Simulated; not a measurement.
## Optical response of BaZnSbF

Aim: the dielectric function of BaZnSbF, and the optical constants that follow from it.

Method: DFT, PBE, plane-wave PAW, default files, scalar-relativistic, independent-particle optical response without local fields.

### Step 1. The starting structure

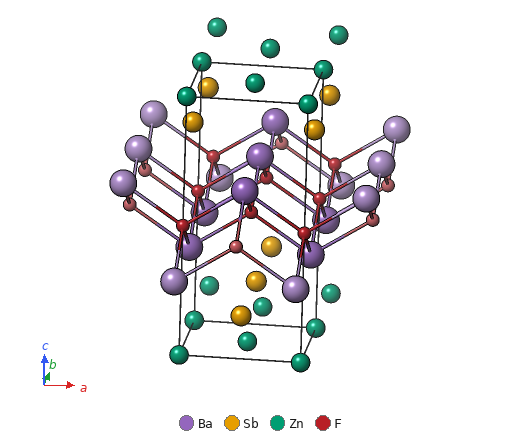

The cell as given, slightly off an axis (barium purple, antimony orange, zinc teal, fluorine red). 1×2×1 cells are drawn. Some periodic images of atoms are drawn too.

### Step 2. Ground state and bands

The self-consistent density comes first; it also tells whether there is a gap, which decides the occupations and the need for a Drude term.

This step: DFT, PBE, plane-wave PAW, default files, scalar-relativistic, ground state.

The input, input.yaml:

```yaml
crystal:
  lattice:
    - [4.43835, 0.0, 0.0]
    - [0.0, 4.43835, 0.0]
    - [0.0, 0.0, 9.77891]
  atoms:
    - { symbol: Ba, position: [0.5, 0.0, 0.64921] }
    - { symbol: Ba, position: [0.0, 0.5, 0.35079] }
    - { symbol: Sb, position: [0.0, 0.5, 0.83396] }
    - { symbol: Sb, position: [0.5, 0.0, 0.16604] }
    - { symbol: Zn, position: [0.0, 0.0, 0.0] }
    - { symbol: Zn, position: [0.5, 0.5, 0.0] }
    - { symbol: F, position: [0.0, 0.0, 0.5] }
    - { symbol: F, position: [0.5, 0.5, 0.5] }
kpoints:
  mp_grid: { grid: [5, 5, 3] }
  band_path:
    path:
      - [[0.0, 0.0, 0.0], [0.0, 0.5, 0.0], [0.5, 0.5, 0.0], [0.0, 0.0, 0.0], [0.0, 0.0, 0.5], [0.0, 0.5, 0.5], [0.5, 0.5, 0.5], [0.0, 0.0, 0.5]]
      - [[0.0, 0.5, 0.0], [0.0, 0.5, 0.5]]
      - [[0.5, 0.5, 0.0], [0.5, 0.5, 0.5]]
    npoints: 6
scf:
  occupations: { method: fermi_dirac, width: 0.05 }
  n_extra_bands: 12
hamiltonian:
  xc: pbe
  pseudopotentials: { kind: paw }
output:
  forces: true
  stress: true
  populations: true
  write_bands: true
  write_density: true
  write_potential: true
  elf: true
  volumetric_format: npy
```

The run is started by

```bash
> dft run input.yaml --threads 4 --pin off --max-ram 8192MiB --backend cpu --events-out ev --progress --plain --runs-dir out
```

Numbers of over 12 decimals in the logs are rounded to 6 here.

Log:

```text
scf.n_extra_bands = 12 over 44 filled bands (N_el = 88.0): the run solves 56 bands
Engine: dft, aarch64-unknown-linux-gnu
Pseudopotentials: kind: paw
Pseudopotential: Ba, paw, valence charge 10, recommended cutoff 420 eV (normal), Ba.paw
Pseudopotential: Sb, paw, valence charge 15, recommended cutoff 420 eV (normal), Sb.paw
Pseudopotential: Zn, paw, valence charge 12, recommended cutoff 420 eV (normal), Zn.paw
Pseudopotential: F, paw, valence charge 7, recommended cutoff 420 eV (normal), F.paw
Functional definition: PBE
  parameter kappa = 0.804
  parameter beta = 0.066725
  exchange = pbe_x(kappa = kappa, mu = beta*pi^2/3)
  correlation = pbe_c(beta = beta)
Crystal: 8 atoms, lattice volume = 192.634 Å³
Basis set: ecut = 420 eV, 3809 PW (Γ), exchange–correlation on 60×60×144 points (8 copies of the dense FFT grid, shifted against one another)
Bands: 56, of which v1, the nominal top of the filled ones, is band 44 counted from 1 (43 counted from 0)
Symmetry: 16 space group operations
Space group: P4/nmm (ITA 129), of the structure as read, at distance tolerance 5.8e-5 Å
k-points: 12 of 75
Non-local potential: Ba, projectors of the file, l = 0: 3, l = 1: 2, l = 2: 2, l = 3: 2
Non-local potential: Sb, projectors of the file, l = 0: 2, l = 1: 2, l = 2: 2, l = 3: 2
Non-local potential: Zn, projectors of the file, l = 0: 2, l = 1: 2, l = 2: 3, l = 3: 1
Non-local potential: F, projectors of the file, l = 0: 2, l = 1: 2, l = 2: 1
PAW form: soft (Blöchl's): semilocal exchange-correlation on the pseudo side does not see the compensation charge
PAW one-centre angular grid: Ba, 194 points (default); XC on 64 Gauss nodes
PAW one-centre angular grid: Sb, 590 points (default); XC on 64 Gauss nodes
PAW one-centre angular grid: Zn, 590 points (default); XC on 64 Gauss nodes
PAW one-centre angular grid: F, 110 points (default); XC on 64 Gauss nodes
Initial density: superposition of atomic densities (neutral atoms: chi_scale 0, normalization atom), corrected by the library's trained network
Initial wavefunctions: pseudopotential atomic-orbital guess
Functional: x = pbe(κ = 0.804, μ = 0.219515), c = pbe(β = 0.066725)
SCF iter   1: F=—  HF=-33131.727834 eV  |F-HF|=—  |Δ(HF+E_count)|=         —  Δρ=1.55e-3  dr2=4.77e-3  ethr=1.77e-3  ⟨swp⟩=8.9  Hψ=3415  notcnv=0  defer=8
preconditioner: auto → Resta (q_TF=auto, 2.394 Å⁻¹)  ε∞=4.6  [insulator: Δε(μ)=0.564 eV  Ē_g=10.859 eV  σ=0.050 eV  W_gap=0.57  n_scr=54 (ndim 8)  ℏωp=20.7 eV  f_vac=0.009  D(μ)=1.09/eV (n_scr^D=2)  ε∞_Penn≈4.6]
SCF iter   2: F=—  HF=-33131.729055 eV  |F-HF|=—  |Δ(HF+E_count)|=   1.22e-3  Δρ=1.17e-3  dr2=2.52e-3  ethr=5.42e-6  ⟨swp⟩=2.1  Hψ=1307  notcnv=0  defer=22
SCF iter   3: F=—  HF=-33131.729255 eV  |F-HF|=—  |Δ(HF+E_count)|=   2.00e-4  Δρ=5.85e-4  dr2=6.91e-4  ethr=2.87e-6  ⟨swp⟩=2.2  Hψ=949  notcnv=0  defer=22
SCF iter   4: F=—  HF=-33131.729481 eV  |F-HF|=—  |Δ(HF+E_count)|=   2.26e-4  Δρ=1.77e-4  dr2=6.14e-5  ethr=7.85e-7  ⟨swp⟩=2.2  Hψ=951  notcnv=0  defer=22
SCF iter   5: F=—  HF=-33131.729655 eV  |F-HF|=—  |Δ(HF+E_count)|=   1.74e-4  Δρ=1.24e-4  dr2=2.31e-5  ethr=6.98e-8  ⟨swp⟩=2.0  Hψ=1131  notcnv=0  defer=22
SCF iter   6: F=—  HF=-33131.729654 eV  |F-HF|=—  |Δ(HF+E_count)|=   1.53e-7  Δρ=6.05e-5  dr2=5.09e-6  ethr=2.62e-8  ⟨swp⟩=2.1  Hψ=971  notcnv=0  defer=22
SCF iter   7: F=—  HF=-33131.729653 eV  |F-HF|=—  |Δ(HF+E_count)|=   1.30e-6  Δρ=1.58e-5  dr2=4.77e-7  ethr=5.78e-9  ⟨swp⟩=2.2  Hψ=949  notcnv=0  defer=22
SCF iter   8: F=-33131.729654 eV  HF=-33131.729654 eV  |F-HF|=2.27e-8  |Δ(HF+E_count)|=   3.75e-7  Δρ=3.22e-6  dr2=2.18e-8  ethr=1.14e-10  ⟨swp⟩=13.1  Hψ=5570  notcnv=0
SCF 1 converged in 8 iterations: F = -33131.729654 eV  dr2 = 2.18e-8
  greatest PAW one-centre occupation: 0.995 electrons in one spin orbital (limit 2), on the Sb atom at site 3 (counted from 0), in its partial waves of l = 2
NSCF: frozen V_eff on 57 k-points
SCF converged after 8 iterations
Free energy (F): -33131.729654 eV
Harris-Foulkes:  -33131.729654 eV  (|F-HF|=2.27e-8)
Internal energy: -33131.720967 eV  (E = F + TS)
E sigma→0 (E₀):  -33131.725310 eV
Entropy (-TS):   -0.008687 eV (-1.086 meV/atom)
Fermi energy:    9.202097 eV
--- Per-component energies (eV) ---
  E_band       = -402.374980
  E_kinetic    = 1430.676112
  E_local      = -9449.890116  (includes V_loc(G=0)·N_el)
  E_nonlocal   = 2212.688249
  E_hartree    = 4085.020906
  E_xc         = -1050.467104
  E_vxc        = -776.806363  (∫ρ·V_xc dr)
  E_paw        = -23660.261310  (= ΣΔE_a)
  E_vpaw       = -1989.091567  (= ΣTr[D̂ρ^β])
  E_aug_tail   = 0.003409  (compensation charges beyond the density's cutoff)
  E_ewald      = -6699.491114
  E_smearing   = -0.008687  (= −TS)
  E_closure    = 0.000000  (closes the sum)
  Σ components = -33131.729654   (vs F -33131.729654, Δ=0.00e0)
--- Forces (eV/Å), atoms counted from 1 ---
  atom   1  Ba     0.00000000     0.00000000     0.14498546
  atom   2  Ba     0.00000000     0.00000000    -0.14498546
  atom   3  Sb     0.00000000     0.00000000    -0.12652866
  atom   4  Sb     0.00000000     0.00000000     0.12652866
  atom   5  Zn     0.00000000     0.00000000     0.00000000
  atom   6  Zn     0.00000000     0.00000000     0.00000000
  atom   7  F      0.00000000     0.00000000     0.00000000
  atom   8  F      0.00000000     0.00000000    -0.00000000
  max |Σ_I F_I| component: 2.78e-17 eV/Å
--- Stress (GPa, compression-positive) ---
        1.562078       0.000000       0.000000
        0.000000       1.562078       0.000000
        0.000000       0.000000       1.149592
  P = ⅓ Tr σ = 1.4246 GPa (14.246 kbar)
--- Band table (eV; the first three rows and the last of 12) ---
  k-point 0: bands = [... 40 lower, 7.1735, 8.3736, 8.7350, 9.1886, 9.1886, 10.5004, 11.1479, 11.2261, ... 8 higher]
  k-point 1: bands = [... 40 lower, 7.1788, 8.1278, 8.7719, 9.1762, 9.1762, 10.5709, 10.7709, 11.7738, ... 8 higher]
  k-point 2: bands = [... 40 lower, 7.4166, 7.9410, 8.3723, 9.0678, 9.7579, 11.3352, 11.4259, 11.8383, ... 8 higher]
  k-point 11: bands = [... 40 lower, 6.2842, 6.7551, 6.9306, 7.1976, 11.1013, 11.1644, 11.3125, 11.3802, ... 8 higher]
--- Löwdin populations: 8 sites ---
  site symbol       q [e]
     0     Ba      8.3157
     1     Ba      8.3157
     2     Sb     16.4775
     3     Sb     16.4775
     4     Zn     10.9157
     5     Zn     10.9157
     6      F      7.7805
     7      F      7.7805
  spilling = 0.011608 (of n_electrons = 88.000000)
```

Wall time 9.7 s (4 threads of Arm Neoverse V1, shared host); peak memory 0.76 GiB.

Read-outs, printed or worked out from the files:

* free energy: -33131.7297 eV
* Fermi energy: 9.202 eV
* electrons: 88
* symmetry operations: 16
* pressure: 1.425 GPa
* volume: 192.6 Å³
* gap on the path: 0 eV

There are states at the Fermi level within the smearing, so the occupations stay smeared and the carriers get a Drude term. The cell is left with a pressure of 1.4 GPa and forces up to 0.14 eV/Å, as it stands unrelaxed at this level.

The electronic bands at the labelled points (eV, zero at the Fermi level; # counts the bands kept):

```tsv
point	#21	#22	#23	#24	#25	#26	#27	#28
Γ	-2.03	-0.83	-0.47	-0.01	-0.01	1.30	1.95	2.02
X	-1.41	-1.41	-0.84	-0.84	1.49	1.49	2.28	2.28
M	-2.60	-2.60	-2.51	-2.51	1.74	1.74	1.87	1.87
Γ	-2.03	-0.83	-0.47	-0.01	-0.01	1.30	1.95	2.02
Z	-2.02	-1.16	-0.42	-0.03	-0.03	1.43	1.48	2.67
R	-1.32	-1.32	-0.83	-0.83	1.53	1.53	2.33	2.33
A	-2.60	-2.60	-2.50	-2.50	1.91	1.91	2.14	2.14
Z	-2.02	-1.16	-0.42	-0.03	-0.03	1.43	1.48	2.67
jump to X	-1.41	-1.41	-0.84	-0.84	1.49	1.49	2.28	2.28
R	-1.32	-1.32	-0.83	-0.83	1.53	1.53	2.33	2.33
jump to M	-2.60	-2.60	-2.51	-2.51	1.74	1.74	1.87	1.87
A	-2.60	-2.60	-2.50	-2.50	1.91	1.91	2.14	2.14
```

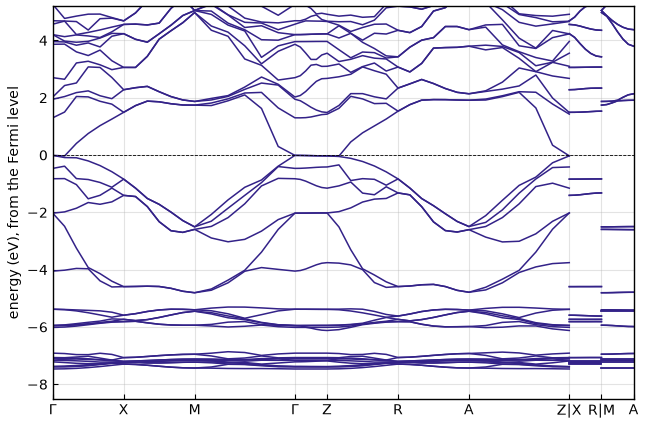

Electronic bands along the path.

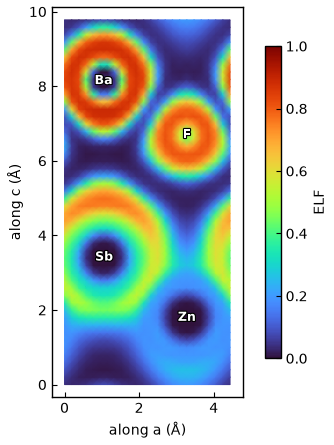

ELF in the ac plane at fractional y = 0.000, with atoms of Ba and Sb and Zn and F within 0.2 Å of it. It is the smooth field of the valence electrons, not physical close to the nuclei. The map starts off the cell's origin, so that atoms lie inside it.

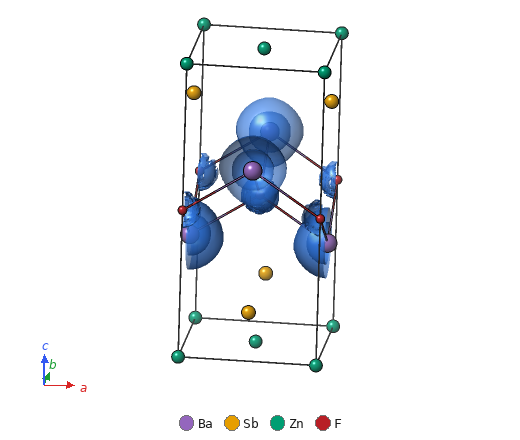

Surface of ELF = 0.81.

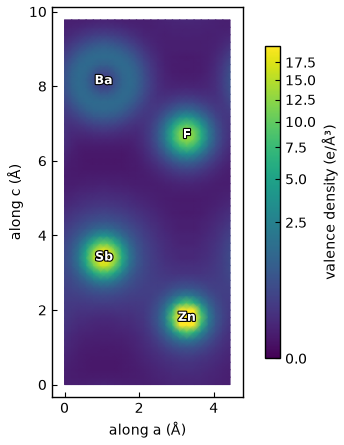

Valence density in the ac plane at fractional y = 0.000, with atoms of Ba and Sb and Zn and F within 0.2 Å of it. It is the smooth field of the valence electrons, not physical close to the nuclei. The map starts off the cell's origin, so that atoms lie inside it. The colour scale is stretched toward low values.

### Step 3. Spectrum

With the density converged, the vertical transitions are summed over the zone.

This step: DFT, PBE, plane-wave PAW, default files, scalar-relativistic, independent-particle optical response without local fields.

input.yaml, the sections that differ from step 2:

```yaml
kpoints:
  mp_grid: { grid: [5, 5, 3] }
scf:
  occupations: { method: fermi_dirac, width: 0.05 }
output:
  optics:
    e_range: [0, 14]
    de: 0.05
    sigma: 0.1
    drude_damping: 0.05
    nscf_kmesh: { grid: [6, 6, 4] }
    bands: { spectra_wanted_up_to: 14 }
# crystal, hamiltonian: as in step 2
```

Log:

```text
[...]
Crystal: 8 atoms, lattice volume = 192.634 Å³
Basis set: ecut = 420 eV, 3809 PW (Γ)
Bands: 53, of which v1, the nominal top of the filled ones, is band 44 counted from 1 (43 counted from 0)
Symmetry: 16 space group operations
[...]
k-points: 12 of 75
[...]
SCF iter   1: F=—  HF=-33131.728147 eV  |F-HF|=—  |Δ(HF+E_count)|=         —  Δρ=1.51e-3  dr2=4.52e-3  ethr=1.77e-3  ⟨swp⟩=10.8  Hψ=3210  notcnv=0  defer=3
[...]
SCF iter  12: F=-33131.729779 eV  HF=-33131.729779 eV  |F-HF|=0.00e0  |Δ(HF+E_count)|=    0.00e0  Δρ=2.51e-8  dr2=1.22e-12  ethr=1.00e-12  ⟨swp⟩=9.2  Hψ=2270  notcnv=0
SCF 1 converged in 12 iterations: F = -33131.729779 eV  dr2 = 1.22e-12
[...]
NSCF: frozen V_eff on 30 k-points
output.optics: what the bands over the 109 summed would add to eps1, eps2 and the energy-loss function is held between a lower and an upper bound (9 Lanczos steps). eps1, eps2 and their loss function (loss_summed_bands) are given on every row as the summed bands alone make them. Along an axis, on a row where the two bounds hold the loss function to about 1 % of the greater of itself and 0.5 % of |1/eps|, its cell (loss_completed) is given, with the completed eps1 and eps2 that it is formed of (a cell that is left empty reads nan in the table and null in the record). The two bounds hold it so along every axis on all 280 rows up to 14.000 eV. [rest of the remark cut]
SCF converged after 12 iterations
Free energy (F): -33131.729779 eV
[...]
Internal energy: -33131.721092 eV  (E = F + TS)
E sigma→0 (E₀):  -33131.725435 eV
Entropy (-TS):   -0.008687 eV (-1.086 meV/atom)
Fermi energy:    9.202114 eV
[...]
--- Band table (eV; the first three rows and the last of 12) ---
  k-point 0: bands = [... 40 lower, 7.1736, 8.3736, 8.7350, 9.1886, 9.1886, 10.5005, 11.1479, 11.2261, ... 5 higher]
  k-point 1: bands = [... 40 lower, 7.1788, 8.1278, 8.7719, 9.1762, 9.1762, 10.5710, 10.7709, 11.7738, ... 5 higher]
  k-point 2: bands = [... 40 lower, 7.4166, 7.9411, 8.3723, 9.0678, 9.7579, 11.3352, 11.4259, 11.8383, ... 5 higher]
  k-point 11: bands = [... 40 lower, 6.2842, 6.7552, 6.9306, 7.1976, 11.1013, 11.1645, 11.3125, 11.3802, ... 5 higher]
```

The job ended after 6.4 min (4 threads; peak memory 2.5 GiB).

This step gave:

| Quantity | Value |
| --- | --- |
| main peak of the optical conductivity above 1 eV, first axis | 2.446 eV |
| Drude plasma energy, first axis | 1.688 eV |
| bands summed | 109 |
| spectra valid up to | 19.30 eV |
| program's estimate of the k-sum error in Im epsilon | 0.11 % |
| electrons in the f-sum | 43.45 |

The Im ε has structure finer than the step of the table below, so its rows give means over 0.5 eV, whole bins alone (the curve runs from 0.3 to 14 eV). Peaks (eV: height): E ∥ x or y 2.45: 35.3, 3.85: 17.0; E ∥ z 3.55: 34.7.

Im ε against photon energy; means over each step:

```tsv
photon energy (eV)	E ∥ x or y	E ∥ z
1.0	0.371	0.0615
1.5	1.09	0.201
2.0	4.97	0.943
2.5	24.2	0.823
3.0	14.0	7.05
3.5	12.6	29.1
4.0	15.5	19.3
4.5	8.83	10.8
5.0	4.55	5.63
5.5	2.89	2.73
6.0	2.07	2.06
6.5	2.03	2.01
7.0	1.63	1.71
7.5	1.54	1.49
8.0	1.33	1.50
8.5	1.30	1.16
9.0	1.41	1.47
9.5	1.79	1.99
10.0	1.61	1.61
10.5	1.22	1.24
11.0	1.11	1.00
11.5	1.08	0.750
12.0	0.839	0.831
12.5	0.773	0.846
13.0	0.849	0.833
13.5	0.845	0.696
```

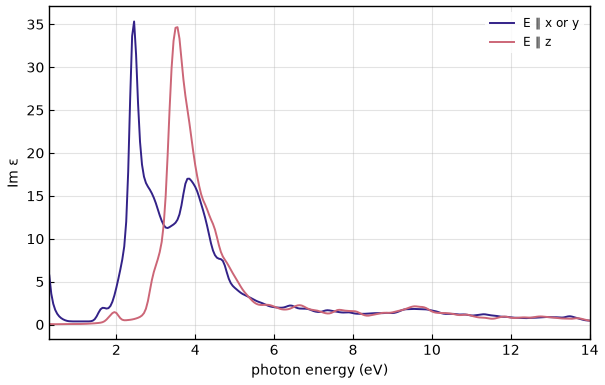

Im ε, plotted against photon energy.

[end of part 1 of 2]

[Logs are printed without paths, hosts, clocks, repeated set-up lines and the standing remarks that a program may print on its own settings, such as how far it seeks lower states.]

[Hosts, paths, dates, database ids (printed as entryN), source tags and the programs' standing remarks are cut or masked in the printed files.]
